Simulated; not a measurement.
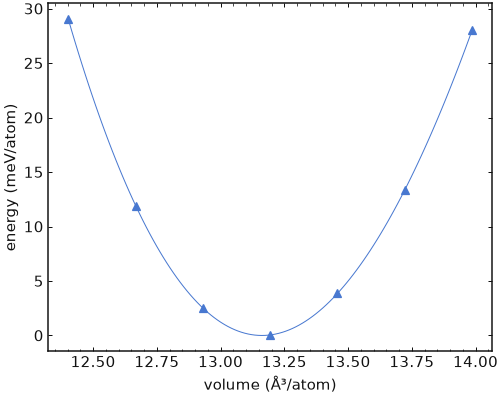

Plotted: energy against volume for Ti₂C, space group R-3m (No. 166).

Starting cell:
```yaml
crystal:
  lattice:
    - [1.54070, 0.88952, 4.81377]
    - [-1.54070, 0.88952, 4.81377]
    - [0.00000, -1.77905, 4.81377]
  atoms:
    - { symbol: Ti, position: [0.75450, 0.75450, 0.75450] }
    - { symbol: Ti, position: [0.24550, 0.24550, 0.24550] }
    - { symbol: C, position: [0.50000, 0.50000, 0.50000] }
```

Calculation: all-electron LAPW DFT, no spin polarisation; energies at scaled volumes of the given cell, shape and fractions fixed, counted from the fit's minimum, third-order Birch-Murnaghan fit. Level: r2SCAN.

k mesh 10×10×10; occupations Fermi–Dirac; smearing width 0.05 eV; potentials all electron LAPW, scalar relativistic; program settings basis error eV/atom 0.002.

This calculation gives: equilibrium volume 13.16 Å³/atom and bulk modulus 192 GPa.

Now the level changes from r2SCAN to LDA. Predict the effect.

The equilibrium volume falls from 13.16 to 12.56 Å³/atom (−4.6 %) and the bulk modulus rises from 192 to 207 GPa (+7.8 %).

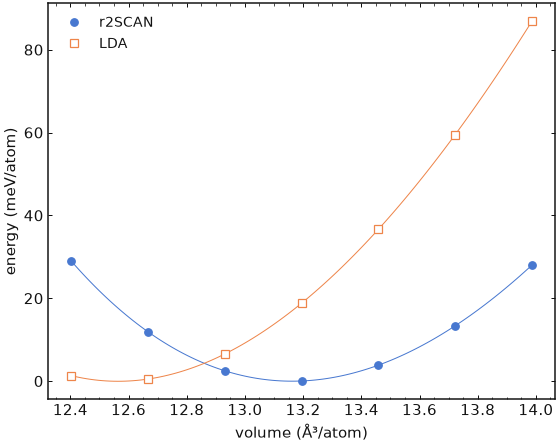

The two results together.

For both, limits of the calculation: shape and atomic fractions are frozen while scaling, which makes layered, chain and framework solids too stiff.

V0 and the bulk modulus come from third-order Birch–Murnaghan fits.

Wall times with 3 atoms in the input: LDA equation of state, 2.4 min; r2SCAN equation of state, 2.6 min. They ran on 2 threads of Arm Neoverse V1. Each time covers all that its run computed. The hosts were shared, so the times are rough. The program was a development build.
